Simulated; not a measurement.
# W2O5: a trial structure relaxed, part 2 of 3

Where does W2O5 go from the start given, structure listed in a database for this formula (Cmcm, No. 63)?

DFT PBE, scalar-relativistic, plane waves, PAW. The steps go on from the part before.

## Step 3: A loose first relaxation

input.yaml: that of step 2 with these lines changed.

```diff
@@ -23,3 +23,3 @@
 kpoints:
-  mp_grid: { grid: [4, 4, 4] }
+  mp_grid: { grid: [4, 4, 2] }
 hamiltonian:
@@ -33 +33,6 @@
   eigenvalues: true
+relax:
+  adjacent_minimum: "off"
+  f_tol: 0.04
+  max_steps: 70
+  cell: { stress_tol: 0.4 }
```

Command:

```sh
> dft run input.yaml --threads 1 --pin off --max-ram 2560MiB --backend cpu --events-out ev --progress --plain --runs-dir out
```

Output:

```text
Warning: RAYON_NUM_THREADS=1 ignored (pool sized by the plan → 1); use --threads N
Engine: dft, aarch64-unknown-linux-gnu
Pseudopotentials: kind: paw
Pseudopotential: W, paw, valence charge 14, recommended cutoff 420 eV (normal), W.paw
Pseudopotential: O, paw, valence charge 6, recommended cutoff 420 eV (normal), O.paw
Functional definition: PBE
  parameter kappa = 0.804
  parameter beta = 0.06672455060314922
  exchange = pbe_x(kappa = kappa, mu = beta*pi^2/3)
  correlation = pbe_c(beta = beta)
Crystal: 14 atoms, lattice volume = 228.622 Å³
Basis set: ecut = 420 eV, 4493 PW (Γ), exchange–correlation on 80×80×108 points (8 copies of the dense FFT grid, shifted against one another)
Bands: 72, of which v1, the nominal top of the filled ones, is band 58 counted from 1 (57 counted from 0)
Symmetry: 8 space group operations
Space group: Cmcm (ITA 63), of the structure as read, at distance tolerance 6.1e-5 Å
k-points: 14 of 32
Non-local potential: W, projectors of the file, l = 0: 3, l = 1: 2, l = 2: 2, l = 3: 1
Non-local potential: O, projectors of the file, l = 0: 2, l = 1: 2, l = 2: 1
PAW form: soft (Blöchl's): semilocal exchange-correlation on the pseudo side does not see the compensation charge
PAW one-centre angular grid: W, 590 points (default); XC on 64 Gauss nodes
PAW one-centre angular grid: O, 110 points (default); XC on 64 Gauss nodes
Initial density: superposition of atomic densities (neutral atoms: chi_scale 0, normalization atom), corrected by the library's trained network
Initial wavefunctions: pseudopotential atomic-orbital guess
Functional: x = pbe(κ = 0.804, μ = 0.2195149727645171), c = pbe(β = 0.06672455060314922)
SCF iter   1: F=—  HF=-47215.550395 eV  |F-HF|=—  |Δ(HF+E_count)|=         —  Δρ=9.04e-3  dr2=3.10e-1  ethr=1.77e-3  ⟨swp⟩=5.4  Hψ=3846  notcnv=0  defer=6
preconditioner: auto → LDOS  [metal: Δε(μ)=0.053 eV  Ē_g=10.157 eV  σ=0.100 eV  W_gap=0.29  n_scr=48 (ndim 8)  ℏωp=22.5 eV  f_vac=0.207  D(μ)=3.21/eV (n_scr^D=14)  β→1.0]
SCF iter   2: F=—  HF=-47215.592413 eV  |F-HF|=—  |Δ(HF+E_count)|=   4.20e-2  Δρ=1.61e-2  dr2=5.73e-1  ethr=2.67e-4  ⟨swp⟩=2.0  Hψ=1857  notcnv=0  defer=88
SCF iter   3: F=—  HF=-47215.481549 eV  |F-HF|=—  |Δ(HF+E_count)|=   1.11e-1  Δρ=2.63e-3  dr2=1.66e-2  ethr=2.67e-4  ⟨swp⟩=2.0  Hψ=1777  notcnv=0  defer=46
SCF iter   4: F=—  HF=-47215.480354 eV  |F-HF|=—  |Δ(HF+E_count)|=   1.19e-3  Δρ=2.16e-3  dr2=9.88e-3  ethr=1.43e-5  ⟨swp⟩=2.0  Hψ=1545  notcnv=0  defer=33
SCF iter   5: F=—  HF=-47215.478683 eV  |F-HF|=—  |Δ(HF+E_count)|=   1.67e-3  Δρ=5.74e-4  dr2=9.34e-4  ethr=8.52e-6  ⟨swp⟩=2.0  Hψ=1473  notcnv=0  defer=33
SCF iter   6: F=—  HF=-47215.478576 eV  |F-HF|=—  |Δ(HF+E_count)|=   1.07e-4  Δρ=2.96e-4  dr2=1.92e-4  ethr=8.05e-7  ⟨swp⟩=2.2  Hψ=1428  notcnv=0  defer=33
SCF iter   7: F=—  HF=-47215.478546 eV  |F-HF|=—  |Δ(HF+E_count)|=   3.00e-5  Δρ=8.85e-5  dr2=1.23e-5  ethr=1.66e-7  ⟨swp⟩=2.0  Hψ=1364  notcnv=0  defer=33
SCF iter   8: F=—  HF=-47215.479371 eV  |F-HF|=—  |Δ(HF+E_count)|=   8.24e-4  Δρ=1.57e-5  dr2=3.18e-7  ethr=1.06e-8  ⟨swp⟩=2.0  Hψ=1723  notcnv=0  defer=29
SCF iter   9: F=-47215.479371 eV  HF=-47215.479371 eV  |F-HF|=2.46e-8  |Δ(HF+E_count)|=   1.55e-7  Δρ=5.14e-6  dr2=4.46e-8  ethr=8.62e-11  ⟨swp⟩=10.7  Hψ=4281  notcnv=0
SCF 1 converged in 9 iterations: F = -47215.479371 eV  dr2 = 4.46e-8
relax step   1: F+E_penalty+E_count = -47215.47937106 eV  Δ(F+E_penalty+E_count) = +0.000e0 eV  max|allowed force component| = 4.307e-1 eV/Å  Δτ_max = 0.0000 Å  P = -8.035 GPa  Ω = 228.622 Å³  (9 SCF iters, dr2 threshold 1.00e-7 eV, accepted)
Crystal: 14 atoms, lattice volume = 217.587 Å³
Basis set: ecut = 420 eV, 4233 PW (Γ), exchange–correlation on 80×80×108 points (8 copies of the dense FFT grid, shifted against one another)
Initial density: handed on by an earlier stage of this run
Initial wavefunctions: those handed on with the density
iter 1 solved again at ethr=1.57e-4 eV; its pass at ethr=3.10e-3 eV (dr2=1.82e-1 eV) is discarded
SCF iter   1: F=—  HF=-47215.830617 eV  |F-HF|=—  |Δ(HF+E_count)|=         —  Δρ=1.11e-2  dr2=1.81e-1  ethr=1.57e-4  ⟨swp⟩=1.4  Hψ=4923  notcnv=0
preconditioner: auto → LDOS  [metal: Δε(μ)=0.054 eV  Ē_g=10.646 eV  σ=0.100 eV  W_gap=0.30  n_scr=48 (ndim 8)  ℏωp=23.1 eV  f_vac=0.184  D(μ)=3.23/eV (n_scr^D=14)  β→1.0]
SCF iter   2: F=—  HF=-47215.866374 eV  |F-HF|=—  |Δ(HF+E_count)|=   3.58e-2  Δρ=1.45e-2  dr2=3.69e-1  ethr=1.56e-4  ⟨swp⟩=2.1  Hψ=1792  notcnv=0
SCF iter   3: F=—  HF=-47215.787209 eV  |F-HF|=—  |Δ(HF+E_count)|=   7.92e-2  Δρ=2.85e-3  dr2=1.55e-2  ethr=1.56e-4  ⟨swp⟩=2.0  Hψ=1850  notcnv=0  defer=80
SCF iter   4: F=—  HF=-47215.784593 eV  |F-HF|=—  |Δ(HF+E_count)|=   2.62e-3  Δρ=1.12e-3  dr2=2.11e-3  ethr=1.34e-5  ⟨swp⟩=2.0  Hψ=1441  notcnv=0  defer=80
SCF iter   5: F=—  HF=-47215.784265 eV  |F-HF|=—  |Δ(HF+E_count)|=   3.29e-4  Δρ=2.40e-4  dr2=5.98e-5  ethr=1.82e-6  ⟨swp⟩=2.0  Hψ=1433  notcnv=0  defer=80
SCF iter   6: F=—  HF=-47215.785042 eV  |F-HF|=—  |Δ(HF+E_count)|=   7.77e-4  Δρ=7.62e-5  dr2=9.33e-6  ethr=5.15e-8  ⟨swp⟩=2.1  Hψ=1619  notcnv=0  defer=80
SCF iter   7: F=—  HF=-47215.785044 eV  |F-HF|=—  |Δ(HF+E_count)|=   2.38e-6  Δρ=3.43e-5  dr2=2.41e-6  ethr=8.04e-9  ⟨swp⟩=2.0  Hψ=1342  notcnv=0  defer=80
SCF iter   8: F=-47215.785044 eV  HF=-47215.785044 eV  |F-HF|=1.65e-7  |Δ(HF+E_count)|=   3.62e-8  Δρ=8.47e-6  dr2=2.33e-7  ethr=1.21e-9  ⟨swp⟩=10.1  Hψ=4290  notcnv=0
SCF 2 converged in 8 iterations: F = -47215.785044 eV  dr2 = 2.33e-7
relax step   2: F+E_penalty+E_count = -47215.78504423 eV  Δ(F+E_penalty+E_count) = -3.057e-1 eV  max|allowed force component| = 1.298e-1 eV/Å  Δτ_max = 0.0401 Å  P = +1.118 GPa  Ω = 217.587 Å³  energy of the carried Pulay correction = +3.721e-2 eV  (8 SCF iters, dr2 threshold 1.40e-6 eV, accepted)
Crystal: 14 atoms, lattice volume = 218.776 Å³
Basis set: ecut = 420 eV, 4253 PW (Γ), exchange–correlation on 80×80×108 points (8 copies of the dense FFT grid, shifted against one another)
iter 1 solved again at ethr=3.21e-6 eV; its pass at ethr=3.10e-3 eV (dr2=3.72e-3 eV) is discarded
SCF iter   1: F=—  HF=-47215.786852 eV  |F-HF|=—  |Δ(HF+E_count)|=         —  Δρ=1.44e-3  dr2=3.12e-3  ethr=3.21e-6  ⟨swp⟩=2.9  Hψ=4050  notcnv=0
preconditioner: auto → LDOS  [metal: Δε(μ)=0.054 eV  Ē_g=10.565 eV  σ=0.100 eV  W_gap=0.30  n_scr=48 (ndim 8)  ℏωp=23.0 eV  f_vac=0.194  D(μ)=3.18/eV (n_scr^D=14)  β→1.0]
SCF iter   2: F=—  HF=-47215.787374 eV  |F-HF|=—  |Δ(HF+E_count)|=   5.22e-4  Δρ=1.81e-3  dr2=5.91e-3  ethr=2.69e-6  ⟨swp⟩=2.0  Hψ=1593  notcnv=0
SCF iter   3: F=—  HF=-47215.786140 eV  |F-HF|=—  |Δ(HF+E_count)|=   1.23e-3  Δρ=4.36e-4  dr2=3.93e-4  ethr=2.69e-6  ⟨swp⟩=2.0  Hψ=1569  notcnv=0
SCF iter   4: F=—  HF=-47215.786810 eV  |F-HF|=—  |Δ(HF+E_count)|=   6.70e-4  Δρ=1.70e-4  dr2=5.04e-5  ethr=3.38e-7  ⟨swp⟩=2.0  Hψ=1530  notcnv=0
SCF iter   5: F=-47215.786801 eV  HF=-47215.786801 eV  |F-HF|=1.50e-7  |Δ(HF+E_count)|=   8.60e-6  Δρ=3.30e-5  dr2=1.10e-6  ethr=1.21e-9  ⟨swp⟩=6.6  Hψ=4631  notcnv=0
SCF 3 converged in 5 iterations: F = -47215.786801 eV  dr2 = 1.10e-6
relax step   3: F+E_penalty+E_count = -47215.78680108 eV  Δ(F+E_penalty+E_count) = -1.757e-3 eV  max|allowed force component| = 6.736e-2 eV/Å  Δτ_max = 0.0089 Å  P = -0.022 GPa  Ω = 218.776 Å³  energy of the carried Pulay correction = +3.311e-2 eV  (5 SCF iters, dr2 threshold 1.40e-6 eV, accepted)
Crystal: 14 atoms, lattice volume = 218.741 Å³
iter 1 solved again at ethr=2.83e-6 eV; its pass at ethr=3.10e-3 eV (dr2=3.28e-3 eV) is discarded
SCF iter   1: F=—  HF=-47215.787851 eV  |F-HF|=—  |Δ(HF+E_count)|=         —  Δρ=2.14e-3  dr2=3.52e-3  ethr=2.83e-6  ⟨swp⟩=2.7  Hψ=4138  notcnv=0
preconditioner: auto → LDOS  [metal: Δε(μ)=0.054 eV  Ē_g=10.570 eV  σ=0.100 eV  W_gap=0.30  n_scr=48 (ndim 8)  ℏωp=23.0 eV  f_vac=0.193  D(μ)=3.19/eV (n_scr^D=14)  β→1.0]
SCF iter   2: F=—  HF=-47215.787704 eV  |F-HF|=—  |Δ(HF+E_count)|=   1.47e-4  Δρ=6.15e-4  dr2=8.54e-4  ethr=2.83e-6  ⟨swp⟩=2.0  Hψ=1690  notcnv=0
SCF iter   3: F=—  HF=-47215.787401 eV  |F-HF|=—  |Δ(HF+E_count)|=   3.04e-4  Δρ=2.51e-4  dr2=1.39e-4  ethr=7.36e-7  ⟨swp⟩=2.0  Hψ=1738  notcnv=0
SCF iter   4: F=—  HF=-47215.788110 eV  |F-HF|=—  |Δ(HF+E_count)|=   7.09e-4  Δρ=9.27e-5  dr2=1.76e-5  ethr=1.20e-7  ⟨swp⟩=2.0  Hψ=1609  notcnv=0
SCF iter   5: F=—  HF=-47215.788106 eV  |F-HF|=—  |Δ(HF+E_count)|=   3.99e-6  Δρ=1.91e-5  dr2=4.87e-7  ethr=1.52e-8  ⟨swp⟩=2.0  Hψ=1445  notcnv=0
SCF iter   6: F=—  HF=-47215.788106 eV  |F-HF|=—  |Δ(HF+E_count)|=   1.30e-7  Δρ=1.33e-5  dr2=3.31e-7  ethr=2.44e-10  ⟨swp⟩=7.6  Hψ=4053  notcnv=0
SCF iter   7: F=-47215.788106 eV  HF=-47215.788106 eV  |F-HF|=1.68e-8  |Δ(HF+E_count)|=   2.81e-8  Δρ=4.64e-6  dr2=3.85e-8  ethr=2.44e-10  ⟨swp⟩=4.6  Hψ=3149  notcnv=0
SCF 4 converged in 7 iterations: F = -47215.788106 eV  dr2 = 3.85e-8
relax step   4: F+E_penalty+E_count = -47215.78810612 eV  Δ(F+E_penalty+E_count) = -1.305e-3 eV  max|allowed force component| = 3.542e-3 eV/Å  Δτ_max = 0.0179 Å  P = +0.002 GPa  Ω = 218.741 Å³  energy of the carried Pulay correction = +3.323e-2 eV  (7 SCF iters, dr2 threshold 2.84e-7 eV, accepted)
Initial wavefunctions: pseudopotential atomic-orbital guess (no wavefunctions were taken with the density)
iter 1 solved again at ethr=3.38e-8 eV; its pass at ethr=3.10e-3 eV (dr2=3.92e-5 eV) is discarded
SCF iter   1: F=—  HF=-47215.760020 eV  |F-HF|=—  |Δ(HF+E_count)|=         —  Δρ=3.21e-4  dr2=3.36e-5  ethr=3.38e-8  ⟨swp⟩=4.1  Hψ=7036  notcnv=0
SCF iter   2: F=—  HF=-47215.760832 eV  |F-HF|=—  |Δ(HF+E_count)|=   8.12e-4  Δρ=2.06e-4  dr2=7.28e-5  ethr=2.90e-8  ⟨swp⟩=2.9  Hψ=1779  notcnv=0
SCF iter   3: F=—  HF=-47215.760812 eV  |F-HF|=—  |Δ(HF+E_count)|=   2.00e-5  Δρ=1.36e-4  dr2=3.96e-5  ethr=2.90e-8  ⟨swp⟩=2.3  Hψ=1605  notcnv=0
SCF iter   4: F=—  HF=-47215.760808 eV  |F-HF|=—  |Δ(HF+E_count)|=   3.41e-6  Δρ=5.03e-5  dr2=4.96e-6  ethr=2.90e-8  ⟨swp⟩=2.0  Hψ=1522  notcnv=0
SCF iter   5: F=—  HF=-47215.760802 eV  |F-HF|=—  |Δ(HF+E_count)|=   6.51e-6  Δρ=1.19e-5  dr2=2.66e-7  ethr=4.27e-9  ⟨swp⟩=2.1  Hψ=1261  notcnv=0
SCF iter   6: F=-47215.760802 eV  HF=-47215.760802 eV  |F-HF|=3.97e-9  |Δ(HF+E_count)|=   3.91e-8  Δρ=1.30e-6  dr2=5.32e-9  ethr=7.72e-12  ⟨swp⟩=4.9  Hψ=4676  notcnv=0
SCF 5 converged in 6 iterations: F = -47215.760802 eV  dr2 = 5.32e-9
relax step   5: F+E_penalty+E_count = -47215.76080166 eV  Δ(F+E_penalty+E_count) = +2.730e-2 eV  max|allowed force component| = 3.613e-3 eV/Å  Δτ_max = 0.0000 Å  P = -0.227 GPa  Ω = 218.741 Å³  stress off target by 2.55e-1 GPa  SCF on the basis re-selected at this cell (its energy is not comparable with the rows above)  (6 SCF iters)
basis re-selected at this cell: Δ(F+E_penalty+E_count) = +2.730e-2 eV, ΔP = -0.229 GPa vs the last step (what re-selecting the basis moved, of the pressure what is left beyond the Pulay correction that the steps carried, after the strain that the cell walked since its last selection, with what the two solves' SCF thresholds leave and, on support functions, any second-order correction that the steps lacked; it is no measure of the basis error at this ecutwfc). This SCF's stress stands 2.55e-1 GPa from its target on what of the cell is left free (relax.cell.stress_tol is 4.00e-1 GPa) and its largest allowed force component is 3.61e-3 eV/Å (relax.f_tol is 4.00e-2 eV/Å): within both
SCF converged after 6 iterations
Free energy (F): -47215.760802 eV
Harris-Foulkes:  -47215.760802 eV  (|F-HF|=3.97e-9)
Internal energy: -47215.744871 eV  (E = F + TS)
E sigma→0 (E₀):  -47215.752837 eV
Entropy (-TS):   -0.015930 eV (-1.138 meV/atom)
Fermi energy:    7.105487 eV
--- Per-component energies (eV) ---
  E_band       = -1424.105541
  E_kinetic    = 3522.013519
  E_local      = -10413.515273  (includes V_loc(G=0)·N_el)
  E_nonlocal   = 473.372167
  E_hartree    = 3859.761492
  E_xc         = -1789.522195
  E_vxc        = -1874.349151  (∫ρ·V_xc dr)
  E_paw        = -35826.693075  (= ΣΔE_a)
  E_vpaw       = -851.176046  (= ΣTr[D̂ρ^β])
  E_aug_tail   = 0.024509  (compensation charges beyond the density's cutoff)
  E_ewald      = -7041.186016
  E_smearing   = -0.015930  (= −TS)
  E_closure    = 0.000000  (closes the sum)
  Σ components = -47215.760802   (vs F -47215.760802, Δ=0.00e0)
--- Forces (eV/Å), atoms counted from 1 ---
  atom   1  W      0.00000000     0.00010130    -0.00000000
  atom   2  W     -0.00000000    -0.00010130     0.00000000
  atom   3  W      0.00000000     0.00241859    -0.00000000
  atom   4  W     -0.00000000    -0.00241859     0.00000000
  atom   5  O      0.00231844     0.00088764     0.00000000
  atom   6  O     -0.00231844     0.00088764    -0.00000000
  atom   7  O     -0.00231844    -0.00088764    -0.00000000
  atom   8  O      0.00231844    -0.00088764     0.00000000
  atom   9  O     -0.00000000     0.00361284    -0.00000000
  atom  10  O      0.00000000    -0.00361284     0.00000000
  atom  11  O      0.00000000     0.00006928    -0.00000000
  atom  12  O     -0.00000000    -0.00006928     0.00000000
  atom  13  O     -0.00000000    -0.00000000     0.00000000
  atom  14  O     -0.00000000     0.00000000    -0.00000000
  max |Σ_I F_I| component: 2.60e-18 eV/Å
--- Stress (GPa, compression-positive) ---
       -0.210525       0.000000      -0.000000
        0.000000      -0.215957       0.000000
       -0.000000       0.000000      -0.254929
  P = ⅓ Tr σ = -0.2271 GPa (-2.271 kbar)
--- Band table (eV; the first three rows and the last of 14) ---
  k-point 0: bands = ["-69.0633", "-69.0630", "-68.3319", "-68.3314", "-33.4286", "-33.3366", "-33.2970", "-33.2969", "-33.2921", "-33.2920", "-32.7741", "-32.7741", "-32.7724", "-32.7723", "-32.2319", "-32.2085", "-13.0892", "-12.6919", "-12.5414", "-12.2013", "-12.1771", "-11.2401", "-10.9554", "-10.9554", "-10.9194", "-10.9193", "-1.8990", "-1.4974", "-1.4825", "-1.2019", "-1.1226", "0.0988", "0.2060", "0.3639", "0.3640", "2.1104", "2.1106", "2.4194", "2.4195", "2.5473", "2.6084", "2.8278", "2.8278", "3.3788", "3.3788", "3.6720", "3.6720", "3.8692", "3.8808", "4.1802", "4.3542", "4.3542", "4.3689", "4.3689", "5.3058", "5.3861", "5.3995", "6.4311", "6.4904", "6.5917", "6.5917", "8.3526", "8.3527", "8.5865", "10.0312", "10.0313", "10.8272", "10.8273", "11.2327", "11.2556", "11.2966", "11.3108"]
  k-point 1: bands = ["-69.0632", "-69.0632", "-68.3316", "-68.3316", "-33.3829", "-33.3829", "-33.2946", "-33.2946", "-33.2945", "-33.2945", "-32.7733", "-32.7733", "-32.7733", "-32.7733", "-32.2202", "-32.2202", "-12.7740", "-12.7740", "-12.1893", "-12.1893", "-12.1017", "-12.1017", "-10.9375", "-10.9375", "-10.9374", "-10.9374", "-1.4898", "-1.4898", "-1.1960", "-1.1960", "0.1518", "0.1518", "0.3297", "0.3297", "0.9963", "0.9963", "0.9965", "0.9965", "2.7051", "2.7051", "2.7051", "2.7051", "2.9798", "2.9798", "3.6226", "3.6226", "3.6226", "3.6226", "4.0215", "4.0215", "4.3586", "4.3586", "4.3586", "4.3586", "5.3931", "5.3931", "6.4605", "6.4605", "6.5617", "6.5617", "7.6485", "7.6485", "7.6487", "7.6487", "10.2147", "10.2147", "10.2148", "10.2148", "11.2440", "11.2440", "11.3038", "11.3038"]
  k-point 2: bands = ["-69.0633", "-69.0630", "-68.3319", "-68.3314", "-33.4285", "-33.3366", "-33.2959", "-33.2957", "-33.2910", "-33.2909", "-32.7757", "-32.7755", "-32.7738", "-32.7737", "-32.2319", "-32.2085", "-13.0206", "-12.4795", "-12.4076", "-12.0530", "-12.0275", "-11.2555", "-11.2398", "-11.2299", "-11.1661", "-11.1327", "-1.8879", "-0.9399", "-0.9139", "-0.6100", "-0.5339", "0.3789", "0.4463", "0.4636", "0.5506", "1.9394", "1.9573", "2.1667", "2.1734", "2.1797", "2.2745", "2.3056", "2.5474", "2.7600", "3.1865", "3.2622", "3.4852", "3.5150", "3.6490", "3.6582", "3.7962", "4.2439", "4.2652", "4.4169", "5.1432", "5.1518", "5.3446", "7.0856", "7.2338", "7.4986", "7.5497", "8.4202", "8.5293", "8.6369", "9.6053", "9.6845", "10.2786", "10.5877", "10.6390", "10.6802", "11.8113", "12.1209"]
  k-point 13: bands = ["-69.0632", "-69.0632", "-68.3316", "-68.3316", "-33.3829", "-33.3829", "-33.2953", "-33.2953", "-33.2952", "-33.2952", "-32.7729", "-32.7729", "-32.7729", "-32.7729", "-32.2202", "-32.2202", "-12.5214", "-12.5214", "-12.4405", "-12.4405", "-12.0586", "-12.0586", "-10.9715", "-10.9715", "-10.9715", "-10.9715", "-1.4439", "-1.4439", "-1.2977", "-1.2977", "0.3345", "0.3345", "0.9263", "0.9263", "0.9265", "0.9265", "1.8944", "1.8944", "2.2254", "2.2254", "3.0846", "3.0846", "3.0846", "3.0846", "3.3452", "3.3452", "3.4626", "3.4626", "3.4627", "3.4627", "3.7101", "3.7101", "3.7536", "3.7536", "3.7536", "3.7536", "6.5877", "6.5877", "7.6863", "7.6863", "7.6865", "7.6865", "9.3888", "9.3888", "10.1934", "10.1934", "10.1935", "10.1935", "10.2042", "10.2042", "12.3326", "12.3326"]
--- Relaxed structure (4 steps of the walk, 4 accepted, 1 SCFs on fresh bases) ---
  F+E_penalty+E_count = -47215.76080166 eV   max|allowed force component| = 3.613e-3 eV/Å   (the final SCF, on the basis selected at the relaxed cell)
  cell:  # Å, volume = 218.7415 Å³
    - [3.8152289452943853, -3.815278138197861, 6.174097401374624e-36]
    - [3.8152289452943853, 3.815278138197861, 6.174097401374624e-36]
    - [1.224992174407535e-35, -2.0151422416741406e-86, 7.5137079416042685]
  atoms:
    - { symbol: W, position: [0.5005945732646173, 0.4994054267353826, 0.7499999999999999] }
    - { symbol: W, position: [0.4994054267353826, 0.5005945732646173, 0.24999999999999997] }
    - { symbol: W, position: [0.0005491090203275095, 0.9994508909796724, 0.7499999999999999] }
    - { symbol: W, position: [0.9994508909796724, 0.0005491090203275095, 0.24999999999999997] }
    - { symbol: O, position: [0.754771876122542, 0.7539340610512332, 0.7499999999999999] }
    - { symbol: O, position: [0.24606593894876677, 0.24522812387745796, 0.7499999999999999] }
    - { symbol: O, position: [0.24522812387745796, 0.24606593894876677, 0.24999999999999997] }
    - { symbol: O, position: [0.7539340610512332, 0.754771876122542, 0.24999999999999997] }
    - { symbol: O, position: [0.24600479448238916, 0.7539952055176107, 0.7499999999999999] }
    - { symbol: O, position: [0.7539952055176107, 0.24600479448238916, 0.24999999999999997] }
    - { symbol: O, position: [0.754717386875804, 0.24528261312419586, 0.7499999999999999] }
    - { symbol: O, position: [0.24528261312419586, 0.754717386875804, 0.24999999999999997] }
    - { symbol: O, position: [0.49999999999999994, 0.49999999999999994, 0.49999999999999994] }
    - { symbol: O, position: [0.49999999999999994, 0.49999999999999994, -2.3857599560587745e-34] }
```

It took 88 s on 1 thread of Arm Neoverse V1, shared host; peak memory 0.54 GiB.

Step by step:

| step | energy from step 1 (eV/cell) | largest force component (eV/Å) | pressure (GPa) | volume (Å³) |
| --- | --- | --- | --- | --- |
| 1 | 0.0000 | 0.4307 | -8.03 | 228.62 |
| 2 | -0.3057 | 0.1298 | 1.12 | 217.59 |
| 3 | -0.3074 | 0.0674 | -0.02 | 218.78 |
| 4 | -0.3087 | 0.0035 | 0.00 | 218.74 |
| 5 | -0.2814 | 0.0036 | -0.23 | 218.74 |

Step 1 is the start. Step 5 repeats the geometry before it on a plane-wave basis chosen anew for that cell, so its energy need not be comparable with the rows above.

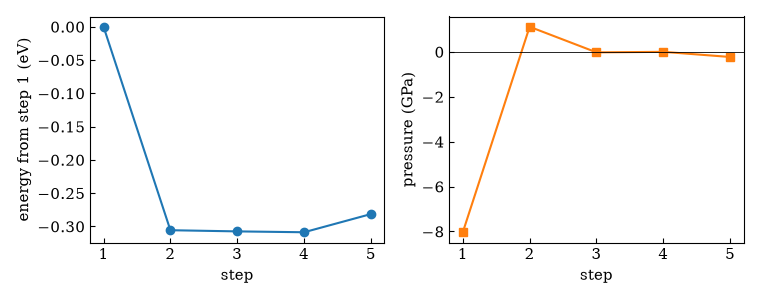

Energy and pressure along the relaxation.

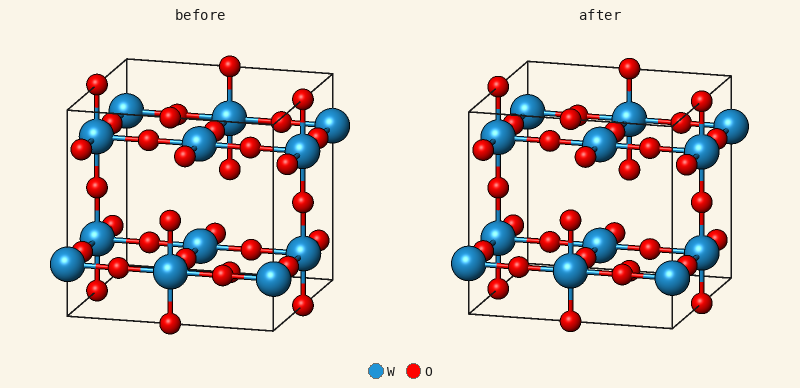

The structure before (left) and after (right) the relaxation, drawn at the same scale.

Lengths and angles in the start's conventional setting:

|  | before | after | change |
| --- | --- | --- | --- |
| a (Å) | 7.721 | 7.630 | -1.2 % |
| b (Å) | 7.731 | 7.631 | -1.3 % |
| c (Å) | 7.660 | 7.514 | -1.9 % |
| volume (Å³/atom) | 16.33 | 15.62 | -4.3 % |
| shortest distance (Å) | 1.888 | 1.873 | -0.8 % |
| space group (0.01 Å) | Cmcm | Cmcm | same |

The run keeps the 8 symmetry operations of the start, so it could not have lowered the symmetry.

[end of part 2 of 3]
